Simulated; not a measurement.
# C (P6_3/mmc): the volume at zero pressure, part 2 of 3

Where does the pressure of C (P6_3/mmc) vanish? The run doesn't test whether this is the element's stable form.

DFT r²SCAN, scalar-relativistic, plane waves, PAW. The steps go on from the part before.

## (3) Another level, run 2

A COD entry behind a cell of this session may itself be a prediction, so a difference from it is no test against experiment.

input.yaml

```yaml
crystal:
  lattice:
    - [2.5116300967, 0.0, 0.0]
    - [-1.2558150483, 2.1751354686, 0.0]
    - [0.0, 0.0, 4.1803342003]
  atoms:
    - { symbol: C, position: [0.3333333333, 0.6666666667, 0.062727268] }
    - { symbol: C, position: [0.6666666667, 0.3333333333, 0.562727268] }
    - { symbol: C, position: [0.3333333333, 0.6666666667, 0.437272732] }
    - { symbol: C, position: [0.6666666667, 0.3333333333, 0.937272732] }
basis:
  ecutwfc: 500
  ecutrho_ratio: 4
kpoints:
  mp_grid: { grid: [10, 10, 6] }
hamiltonian:
  xc: r2scan
scf:
  occupations: { method: gaussian, width: 0.05 }
output:
  forces: true
  stress: true
  eigenvalues: true
relax:
  f_tol: 0.02
  max_steps: 40
  cell: { stress_tol: 0.2, fix: [volume] }
```

On the command line:

```console
> dft run input.yaml --threads 1 --pin off --max-ram 2560MiB --backend cpu --events-out ev --progress --plain --runs-dir out
```

What it wrote:

```text
Warning: RAYON_NUM_THREADS=1 ignored (pool sized by the plan → 1); use --threads N
Engine: dft, x86_64-unknown-linux-gnu
Pseudopotentials: kind: paw
Pseudopotential: C, paw, valence charge 4, recommended cutoff 500 eV (meta_gga), C.paw
Functional definition: r2SCAN
  parameter k0 = 0.174
  parameter k1 = 0.065
  parameter a1 = 4.9479
  exchange = r2scan_x(k0 = k0, k1 = k1, a1 = a1)
  correlation = r2scan_c
Crystal: 4 atoms, lattice volume = 22.838 Å³
Basis set: ecut = 500 eV, 573 PW (Γ), exchange–correlation on 80×80×128 points (64 copies of the dense FFT grid, shifted against one another)
Bands: 12, of which v1, the nominal top of the filled ones, is band 8 counted from 1 (7 counted from 0)
Symmetry: 24 space group operations
Space group: P63/mmc (ITA 194), of the structure as read, at distance tolerance 2.8e-5 Å
k-points: 56 of 600
Non-local potential: C, projectors of the file, l = 0: 2, l = 1: 2, l = 2: 1
PAW form: soft (Blöchl's): semilocal exchange-correlation on the pseudo side does not see the compensation charge
PAW frozen core: C, regenerated for the run's functional (the file was generated under x = pbe(κ = 0.804, μ = 0.2195149727645171), c = pbe(β = 0.06672455060314922))
PAW one-centre angular grid: C, 302 points (default); XC on 239 of its mesh's 2573 points in the sphere
Initial density: superposition of atomic densities (neutral atoms: chi_scale 0, normalization atom), corrected by the library's trained network
Initial wavefunctions: pseudopotential atomic-orbital guess
Functional: x = r2scan, c = r2scan; τ floored in thin density (d = 2e-4 eV/Å³)
SCF iter   1: F=—  HF=-1005.999413 eV  |F-HF|=—  |Δ(HF+E_count)|=         —  Δρ=9.80e-3  dr2=7.49e-3  dr2_τ=7.44e-1  ethr=1.77e-3  ⟨swp⟩=5.9  Hψ=3970  notcnv=0
preconditioner: auto → none  [insulator: Δε(μ)=3.804 eV  Ē_g=17.844 eV  σ=0.050 eV  W_gap=1.00  n_scr=2 (ndim 8)  ℏωp=31.1 eV  f_vac=0.000  D(μ)=0.00/eV (n_scr^D=0)  ε∞_Penn≈4.0]
SCF iter   2: F=—  HF=-1006.109801 eV  |F-HF|=—  |Δ(HF+E_count)|=   1.10e-1  Δρ=5.81e-3  dr2=2.36e-3  dr2_τ=1.31e-4  ethr=4.68e-5  ⟨swp⟩=2.0  Hψ=1792  notcnv=0
SCF iter   3: F=—  HF=-1006.109753 eV  |F-HF|=—  |Δ(HF+E_count)|=   4.76e-5  Δρ=9.84e-4  dr2=7.17e-5  dr2_τ=1.63e-5  ethr=1.48e-5  ⟨swp⟩=2.1  Hψ=1117  notcnv=0
SCF iter   4: F=—  HF=-1006.109775 eV  |F-HF|=—  |Δ(HF+E_count)|=   2.23e-5  Δρ=1.23e-4  dr2=9.10e-7  dr2_τ=1.06e-7  ethr=4.48e-7  ⟨swp⟩=2.1  Hψ=1108  notcnv=0
iter 5 did not close the SCF: its close was put off for the readings that it lacked (scf_convergence_deferred on its scf_iter line)
SCF iter   5: F=-1006.109777 eV  HF=-1006.109777 eV  |F-HF|=3.68e-8  |Δ(HF+E_count)|=   1.30e-6  Δρ=2.50e-5  dr2=4.22e-8  dr2_τ=6.75e-9  ethr=5.69e-9  ⟨swp⟩=2.6  Hψ=1143  notcnv=0
SCF iter   6: F=-1006.109777 eV  HF=-1006.109777 eV  |F-HF|=1.51e-10  |Δ(HF+E_count)|=   4.13e-8  Δρ=2.00e-6  dr2=2.85e-10  dr2_τ=3.79e-11  ethr=2.64e-10  ⟨swp⟩=2.7  Hψ=2540  notcnv=0
SCF 1 converged in 6 iterations: F = -1006.109777 eV  dr2 = 2.85e-10
relax step   1: F+E_penalty+E_count = -1006.10977674 eV  Δ(F+E_penalty+E_count) = +0.000e0 eV  max|allowed force component| = 9.046e-3 eV/Å  Δτ_max = 0.0000 Å  P = -4.194 GPa  Ω = 22.838 Å³  fix = [volume]  reactions: volume -4.194 GPa  (6 SCF iters, dr2 threshold 1.00e-7 eV, accepted)
Initial density: handed on by an earlier stage of this run
Initial wavefunctions: those handed on with the density
iter 1 solved again at ethr=8.03e-9 eV; its pass at ethr=3.10e-3 eV (dr2=1.28e-6 eV) is discarded
SCF iter   1: F=—  HF=-1006.109789 eV  |F-HF|=—  |Δ(HF+E_count)|=         —  Δρ=1.19e-4  dr2=1.26e-6  dr2_τ=9.05e-7  ethr=8.03e-9  ⟨swp⟩=2.0  Hψ=5118  notcnv=0
preconditioner: auto → none  [insulator: Δε(μ)=3.838 eV  Ē_g=17.814 eV  σ=0.050 eV  W_gap=1.00  n_scr=2 (ndim 8)  ℏωp=31.1 eV  f_vac=0.000  D(μ)=0.00/eV (n_scr^D=0)  ε∞_Penn≈4.0]
SCF iter   2: F=-1006.109790 eV  HF=-1006.109790 eV  |F-HF|=4.64e-8  |Δ(HF+E_count)|=   8.01e-7  Δρ=5.64e-5  dr2=2.32e-7  dr2_τ=8.97e-9  ethr=2.50e-9  ⟨swp⟩=2.9  Hψ=2597  notcnv=0
SCF 2 converged in 2 iterations: F = -1006.109790 eV  dr2 = 2.32e-7
relax step   2: F+E_penalty+E_count = -1006.10978963 eV  Δ(F+E_penalty+E_count) = -1.289e-5 eV  max|allowed force component| = 1.848e-2 eV/Å  Δτ_max = 0.0001 Å  P = -4.201 GPa  Ω = 22.838 Å³  energy of the carried Pulay correction = +4.666e-7 eV  fix = [volume]  reactions: volume -4.201 GPa  (2 SCF iters, dr2 threshold 4.00e-7 eV, accepted)
Initial wavefunctions: pseudopotential atomic-orbital guess (no wavefunctions were taken with the density)
iter 1 solved again at ethr=1.83e-8 eV; its pass at ethr=3.10e-3 eV (dr2=2.93e-6 eV) is discarded
SCF iter   1: F=—  HF=-1006.109789 eV  |F-HF|=—  |Δ(HF+E_count)|=         —  Δρ=5.61e-5  dr2=2.31e-7  dr2_τ=8.85e-9  ethr=1.83e-8  ⟨swp⟩=3.8  Hψ=6116  notcnv=0
preconditioner: auto → none  [insulator: Δε(μ)=3.837 eV  Ē_g=17.814 eV  σ=0.050 eV  W_gap=1.00  n_scr=2 (ndim 8)  ℏωp=31.1 eV  f_vac=0.000  D(μ)=0.00/eV (n_scr^D=0)  ε∞_Penn≈4.0]
SCF iter   2: F=—  HF=-1006.109790 eV  |F-HF|=—  |Δ(HF+E_count)|=   1.47e-6  Δρ=2.75e-5  dr2=4.50e-8  dr2_τ=2.40e-9  ethr=1.44e-9  ⟨swp⟩=2.2  Hψ=1012  notcnv=0
SCF iter   3: F=-1006.109790 eV  HF=-1006.109790 eV  |F-HF|=5.40e-10  |Δ(HF+E_count)|=   3.01e-8  Δρ=2.79e-6  dr2=3.84e-10  dr2_τ=4.72e-11  ethr=4.00e-12  ⟨swp⟩=4.2  Hψ=3315  notcnv=0
SCF 3 converged in 3 iterations: F = -1006.109790 eV  dr2 = 3.84e-10
relax step   3: F+E_penalty+E_count = -1006.10979004 eV  Δ(F+E_penalty+E_count) = -4.098e-7 eV  max|allowed force component| = 1.836e-2 eV/Å  Δτ_max = 0.0000 Å  P = -4.201 GPa  Ω = 22.838 Å³  fix = [volume]  reactions: volume -4.201 GPa  stress off target by 5.95e-2 GPa on what of the cell is left free  SCF on the basis re-selected at this cell (its energy is not comparable with the rows above)  (3 SCF iters)
basis re-selected at this cell: Δ(F+E_penalty+E_count) = -4.098e-7 eV, ΔP = -0.000 GPa vs the last step (what re-selecting the basis moved, of the pressure what is left beyond the Pulay correction that the steps carried, after the strain that the cell walked since its last selection, with what the two solves' SCF thresholds leave and, on support functions, any second-order correction that the steps lacked; it is no measure of the basis error at this ecutwfc). This SCF's stress stands 5.95e-2 GPa from its target on what of the cell is left free (relax.cell.stress_tol is 2.00e-1 GPa) and its largest allowed force component is 1.84e-2 eV/Å (relax.f_tol is 2.00e-2 eV/Å): within both
SCF converged after 3 iterations
Free energy (F): -1006.109790 eV
Harris-Foulkes:  -1006.109790 eV  (|F-HF|=5.40e-10)
Internal energy: -1006.109790 eV  (E = F + TS)
E sigma→0 (E₀):  -1006.109790 eV
Fermi energy:    15.387402 eV
--- Per-component energies (eV) ---
  E_band       = 59.337744
  E_kinetic    = 367.450032
  E_local      = -245.059207  (includes V_loc(G=0)·N_el)
  E_nonlocal   = 104.953370
  E_hartree    = 54.406993
  E_xc         = -191.515166
  E_vxc        = -264.633997  (∫ρ·V_xc dr)
  E_paw        = -402.783504  (= ΣΔE_a)
  E_vpaw       = -26.154103  (= ΣTr[D̂ρ^β])
  E_aug_tail   = 0.000017  (compensation charges beyond the density's cutoff)
  E_vtau       = 13.967625  (kinetic-family band-sum trace: ∫τ·v_τ [+ j·A + Jᵃ·Aᵃ] dr)
  E_ewald      = -693.463229
  E_core_change = -0.099095  (= ΣΔE_core)
  E_smearing   = -0.000000  (= −TS)
  E_closure    = 0.000000  (closes the sum)
  Σ components = -1006.109790   (vs F -1006.109790, Δ=0.00e0)
--- Forces (eV/Å), atoms counted from 1 ---
  atom   1  C      0.00000000     0.00000000    -0.01835843
  atom   2  C     -0.00000000    -0.00000000    -0.01835843
  atom   3  C      0.00000000     0.00000000     0.01835843
  atom   4  C     -0.00000000    -0.00000000     0.01835843
  max |Σ_I F_I| component: 9.25e-17 eV/Å
--- Stress (GPa, compression-positive) ---
       -4.171369      -0.000000       0.000000
       -0.000000      -4.171369       0.000000
        0.000000       0.000000      -4.260682
  P = ⅓ Tr σ = -4.2011 GPa (-42.011 kbar)
--- Band table (eV; the first three rows and the last of 56) ---
  k-point 0: bands = ["-9.4346", "-3.7451", "-0.7991", "10.2271", "10.2271", "12.9715", "13.4692", "13.4692", "18.6904", "18.6904", "19.0670", "21.8112"]
  k-point 1: bands = ["-9.2397", "-4.8271", "0.6175", "10.3814", "10.3814", "11.6826", "13.1288", "13.1288", "19.0644", "19.0644", "19.7927", "21.7969"]
  k-point 2: bands = ["-8.6575", "-6.3878", "3.1638", "9.0173", "10.8300", "10.8300", "12.3595", "12.3595", "19.9653", "19.9653", "20.8495", "21.7209"]
  k-point 55: bands = ["-1.5485", "-1.5485", "0.6959", "0.6959", "3.9194", "3.9194", "8.8901", "8.8901", "21.0861", "21.0861", "23.2954", "23.2954"]
--- Relaxed structure (2 steps of the walk, 2 accepted, 1 SCFs on fresh bases) ---
  F+E_penalty+E_count = -1006.10979004 eV   max|allowed force component| = 1.836e-2 eV/Å   (the final SCF, on the basis selected at the relaxed cell)
  cell:  # Å, volume = 22.8377 Å³
    - [2.5111084571219955, -2.886147622533855e-11, 0.0]
    - [-1.2555542285360028, 2.1746837155400254, 0.0]
    - [0.0, 0.0, 4.182071165607848]
  atoms:
    - { symbol: C, position: [0.3333333333333334, 0.6666666666666669, 0.0627560117412901] }
    - { symbol: C, position: [0.6666666666666669, 0.3333333333333335, 0.5627560117412901] }
    - { symbol: C, position: [0.3333333333333334, 0.6666666666666669, 0.43724398825871] }
    - { symbol: C, position: [0.6666666666666669, 0.3333333333333335, 0.9372439882587101] }
```

It took 4.2 s on 1 thread of Intel Xeon Platinum 8488C (Sapphire Rapids), shared host; peak memory 0.49 GiB.

Relaxation path:

```csv
step,energy from step 1 (meV/atom),largest force component (eV/Å),pressure (GPa),volume (Å³/atom)
1,0.0,0.009,-4.19,5.709
2,0.0,0.018,-4.20,5.709
3,0.0,0.018,-4.20,5.709
```

Step 1 is the start. Step 3 repeats the geometry before it on a plane-wave basis chosen anew for the final cell, which leaves the energy as it was.

Read off: volume 5.709 Å³/atom, pressure -4.20 GPa, gap on the mesh 3.84 eV.

## (4) A new volume, run 3

input.yaml

```yaml
crystal:
  lattice:
    - [2.4874427485, 0.0, 0.0]
    - [-1.2437213742, 2.1541886106, 0.0]
    - [0.0, 0.0, 4.1426576239]
  atoms:
    - { symbol: C, position: [0.3333333333, 0.6666666667, 0.0627560117] }
    - { symbol: C, position: [0.6666666667, 0.3333333333, 0.5627560117] }
    - { symbol: C, position: [0.3333333333, 0.6666666667, 0.4372439883] }
    - { symbol: C, position: [0.6666666667, 0.3333333333, 0.9372439883] }
basis:
  ecutwfc: 500
  ecutrho_ratio: 4
kpoints:
  mp_grid: { grid: [10, 10, 6] }
hamiltonian:
  xc: r2scan
scf:
  occupations: { method: gaussian, width: 0.05 }
output:
  forces: true
  stress: true
  eigenvalues: true
relax:
  f_tol: 0.01
  max_steps: 40
  cell: { stress_tol: 0.1, fix: [volume] }
```

On the command line:

```console
> dft run input.yaml --threads 1 --pin off --max-ram 2560MiB --backend cpu --events-out ev --progress --plain --runs-dir out
```

What it wrote:

```text
Warning: RAYON_NUM_THREADS=1 ignored (pool sized by the plan → 1); use --threads N
[... 9 set-up lines as earlier in the session ...]
Crystal: 4 atoms, lattice volume = 22.198 Å³
Basis set: ecut = 500 eV, 549 PW (Γ), exchange–correlation on 80×80×128 points (64 copies of the dense FFT grid, shifted against one another)
Bands: 12, of which v1, the nominal top of the filled ones, is band 8 counted from 1 (7 counted from 0)
[... 2 set-up lines as earlier in the session ...]
k-points: 56 of 600
[... 7 set-up lines as earlier in the session ...]
SCF iter   1: F=—  HF=-1005.985476 eV  |F-HF|=—  |Δ(HF+E_count)|=         —  Δρ=1.03e-2  dr2=8.53e-3  dr2_τ=8.08e-1  ethr=1.77e-3  ⟨swp⟩=6.0  Hψ=4025  notcnv=0
preconditioner: auto → none  [insulator: Δε(μ)=3.710 eV  Ē_g=18.182 eV  σ=0.050 eV  W_gap=1.00  n_scr=2 (ndim 8)  ℏωp=31.5 eV  f_vac=0.000  D(μ)=0.00/eV (n_scr^D=0)  ε∞_Penn≈4.0]
SCF iter   2: F=—  HF=-1006.101125 eV  |F-HF|=—  |Δ(HF+E_count)|=   1.16e-1  Δρ=6.05e-3  dr2=2.53e-3  dr2_τ=1.42e-4  ethr=5.33e-5  ⟨swp⟩=2.0  Hψ=1794  notcnv=0
SCF iter   3: F=—  HF=-1006.101054 eV  |F-HF|=—  |Δ(HF+E_count)|=   7.14e-5  Δρ=8.69e-4  dr2=5.49e-5  dr2_τ=1.60e-5  ethr=1.58e-5  ⟨swp⟩=2.2  Hψ=1128  notcnv=0
SCF iter   4: F=—  HF=-1006.101073 eV  |F-HF|=—  |Δ(HF+E_count)|=   1.92e-5  Δρ=1.12e-4  dr2=6.90e-7  dr2_τ=8.87e-8  ethr=3.43e-7  ⟨swp⟩=2.3  Hψ=1110  notcnv=0
iter 5 did not close the SCF: its close was put off for the readings that it lacked (scf_convergence_deferred on its scf_iter line)
SCF iter   5: F=-1006.101074 eV  HF=-1006.101074 eV  |F-HF|=2.66e-8  |Δ(HF+E_count)|=   1.27e-6  Δρ=2.12e-5  dr2=2.90e-8  dr2_τ=4.88e-9  ethr=4.31e-9  ⟨swp⟩=2.8  Hψ=1187  notcnv=0
SCF iter   6: F=-1006.101074 eV  HF=-1006.101074 eV  |F-HF|=9.12e-11  |Δ(HF+E_count)|=   2.95e-8  Δρ=1.68e-6  dr2=1.97e-10  dr2_τ=2.74e-11  ethr=1.81e-10  ⟨swp⟩=2.4  Hψ=2453  notcnv=0
SCF 1 converged in 6 iterations: F = -1006.101074 eV  dr2 = 1.97e-10
relax step   1: F+E_penalty+E_count = -1006.10107422 eV  Δ(F+E_penalty+E_count) = +0.000e0 eV  max|allowed force component| = 1.649e-2 eV/Å  Δτ_max = 0.0000 Å  P = +8.853 GPa  Ω = 22.198 Å³  fix = [volume]  reactions: volume +8.853 GPa  (6 SCF iters, dr2 threshold 1.00e-7 eV, accepted)
[... 8 lines left out ...]
relax step   2: F+E_penalty+E_count = -1006.10107905 eV  Δ(F+E_penalty+E_count) = -4.835e-6 eV  max|allowed force component| = 1.845e-3 eV/Å  Δτ_max = 0.0002 Å  P = +8.844 GPa  Ω = 22.198 Å³  fix = [volume]  reactions: volume +8.844 GPa  (3 SCF iters, dr2 threshold 1.70e-8 eV, accepted)
[... 5 lines left out ...]
relax step   3: F+E_penalty+E_count = -1006.10108100 eV  Δ(F+E_penalty+E_count) = -1.952e-6 eV  max|allowed force component| = 4.076e-3 eV/Å  Δτ_max = 0.0000 Å  P = +8.846 GPa  Ω = 22.198 Å³  fix = [volume]  reactions: volume +8.846 GPa  (2 SCF iters, dr2 threshold 9.14e-8 eV, accepted)
[... 6 lines left out ...]
relax step   4: F+E_penalty+E_count = -1006.10108100 eV  Δ(F+E_penalty+E_count) = -8.744e-10 eV  max|allowed force component| = 4.049e-3 eV/Å  Δτ_max = 0.0000 Å  P = +8.846 GPa  Ω = 22.198 Å³  fix = [volume]  reactions: volume +8.846 GPa  stress off target by 8.02e-2 GPa on what of the cell is left free  SCF on the basis re-selected at this cell (its energy is not comparable with the rows above)  (3 SCF iters)
basis re-selected at this cell: Δ(F+E_penalty+E_count) = -8.744e-10 eV, ΔP = +0.000 GPa vs the last step (what re-selecting the basis moved, of the pressure what is left beyond the Pulay correction that the steps carried, after the strain that the cell walked since its last selection, with what the two solves' SCF thresholds leave and, on support functions, any second-order correction that the steps lacked; it is no measure of the basis error at this ecutwfc). This SCF's stress stands 8.02e-2 GPa from its target on what of the cell is left free (relax.cell.stress_tol is 1.00e-1 GPa) and its largest allowed force component is 4.05e-3 eV/Å (relax.f_tol is 1.00e-2 eV/Å): within both
SCF converged after 3 iterations
Free energy (F): -1006.101081 eV
Harris-Foulkes:  -1006.101081 eV  (|F-HF|=1.16e-11)
Internal energy: -1006.101081 eV  (E = F + TS)
E sigma→0 (E₀):  -1006.101081 eV
Fermi energy:    15.875374 eV
--- Per-component energies (eV) ---
  E_band       = 64.714041
  E_kinetic    = 371.477521
  E_local      = -241.049609  (includes V_loc(G=0)·N_el)
  E_nonlocal   = 105.683308
  E_hartree    = 53.657668
  E_xc         = -192.577499
  E_vxc        = -266.163326  (∫ρ·V_xc dr)
  E_paw        = -403.128984  (= ΣΔE_a)
  E_vpaw       = -26.588896  (= ΣTr[D̂ρ^β])
  E_aug_tail   = 0.000017  (compensation charges beyond the density's cutoff)
  E_vtau       = 14.039662  (kinetic-family band-sum trace: ∫τ·v_τ [+ j·A + Jᵃ·Aᵃ] dr)
  E_ewald      = -700.064408
  E_core_change = -0.099095  (= ΣΔE_core)
  E_smearing   = -0.000000  (= −TS)
  E_closure    = -0.000000  (closes the sum)
  Σ components = -1006.101081   (vs F -1006.101081, Δ=0.00e0)
--- Forces (eV/Å), atoms counted from 1 ---
  atom   1  C      0.00000000     0.00000000     0.00404924
  atom   2  C     -0.00000000     0.00000000     0.00404924
  atom   3  C      0.00000000     0.00000000    -0.00404924
  atom   4  C      0.00000000     0.00000000    -0.00404924
  max |Σ_I F_I| component: 4.86e-17 eV/Å
--- Stress (GPa, compression-positive) ---
        8.886211      -0.000000       0.000000
       -0.000000       8.886211       0.000000
        0.000000       0.000000       8.765861
  P = ⅓ Tr σ = 8.8461 GPa (88.461 kbar)
--- Band table (eV; the first three rows and the last of 56) ---
  k-point 0: bands = ["-9.3122", "-3.4627", "-0.6120", "10.6686", "10.6686", "13.4739", "14.0029", "14.0029", "19.2703", "19.2703", "19.6727", "22.7104"]
  k-point 1: bands = ["-9.1135", "-4.5977", "0.8639", "10.8269", "10.8269", "12.1596", "13.6512", "13.6512", "19.6546", "19.6546", "20.4222", "22.6812"]
  k-point 2: bands = ["-8.5201", "-6.2019", "3.4724", "9.4427", "11.2872", "11.2872", "12.8586", "12.8586", "20.5779", "20.5779", "21.5385", "22.5604"]
  k-point 55: bands = ["-1.2357", "-1.2357", "1.0078", "1.0078", "4.1707", "4.1707", "9.2924", "9.2924", "21.8090", "21.8090", "23.9199", "23.9199"]
--- Relaxed structure (3 steps of the walk, 3 accepted, 1 SCFs on fresh bases) ---
  F+E_penalty+E_count = -1006.10108100 eV   max|allowed force component| = 4.049e-3 eV/Å   (the final SCF, on the basis selected at the relaxed cell)
  cell:  # Å, volume = 22.1981 Å³
    - [2.4872978670708843, -2.8865815998138803e-11, 0.0]
    - [-1.2436489335104435, 2.1540631396766683, 0.0]
    - [0.0, 0.0, 4.143140245222205]
  atoms:
    - { symbol: C, position: [0.3333333333333333, 0.6666666666666667, 0.06279519654445852] }
    - { symbol: C, position: [0.6666666666666667, 0.3333333333333333, 0.5627951965444585] }
    - { symbol: C, position: [0.3333333333333333, 0.6666666666666667, 0.4372048034555415] }
    - { symbol: C, position: [0.6666666666666667, 0.3333333333333333, 0.9372048034555416] }
```

Wall time 5.1 s (1 thread of Intel Xeon Platinum 8488C (Sapphire Rapids), shared host); peak memory 0.5 GiB.

The steps of the relaxation:

```csv
step,energy from step 1 (meV/atom),largest force component (eV/Å),pressure (GPa),volume (Å³/atom)
1,0.0,0.016,8.85,5.550
2,0.0,0.002,8.84,5.550
3,0.0,0.004,8.85,5.550
4,0.0,0.004,8.85,5.550
```

Step 1 is the start. Step 4 repeats the geometry before it on a plane-wave basis chosen anew for the final cell, which leaves the energy as it was.

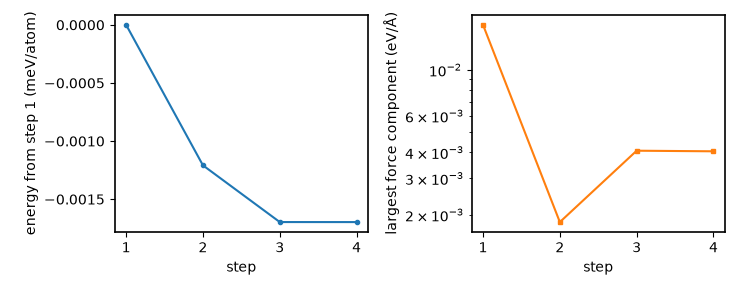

Energy and largest force along the relaxation.

Read off: volume 5.550 Å³/atom, pressure 8.85 GPa, mesh gap 3.75 eV.

[end of part 2 of 3]
